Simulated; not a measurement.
# Relaxation around Bi on the Sr site in SrO

Bi on the Sr site in SrO, a crystal with space group Fm3̄m: neutral, in a supercell of 54 atoms whose total spin moment was set to 1 μB. The atoms were relaxed with r²SCAN.

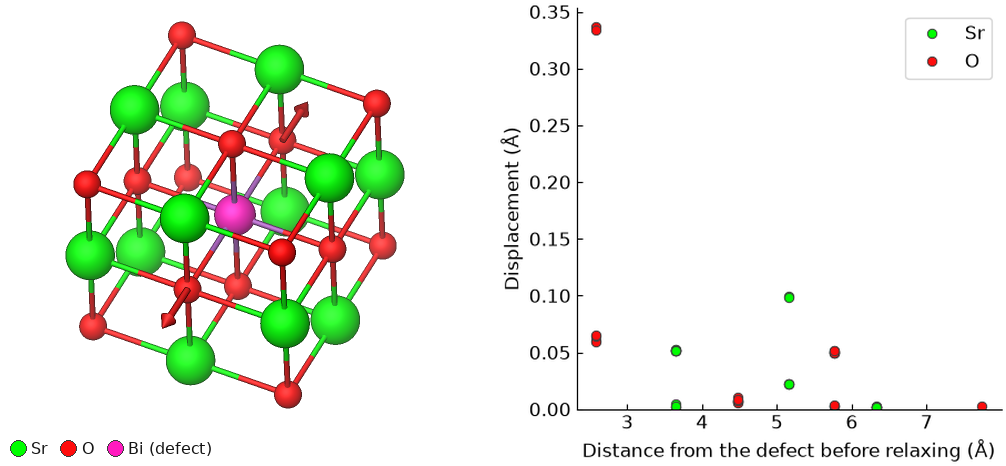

Left: the surroundings of the defect before relaxing, with arrows 4 times as long as the displacements. Right: how far each other atom moves.

The nearest neighbours of the Bi atom are six O. Some of them move toward it and others away: O from 2.58 Å to 2.51–2.92 Å. The largest displacement of another atom is 0.34 Å; beyond 5.5 Å, half the shortest distance between a defect and its periodic image, no atom moves by more than 0.06 Å.

Cost of the run (relaxation of atoms, r2SCAN, spin-polarised, Sr26BiO27, 54 atoms, k-mesh 1×1×1, cutoff 500 eV): 9.8 min of wall time on 4 threads of Intel Xeon Platinum 8259CL at 2.50GHz (Skylake/Cascade Lake), shared host.
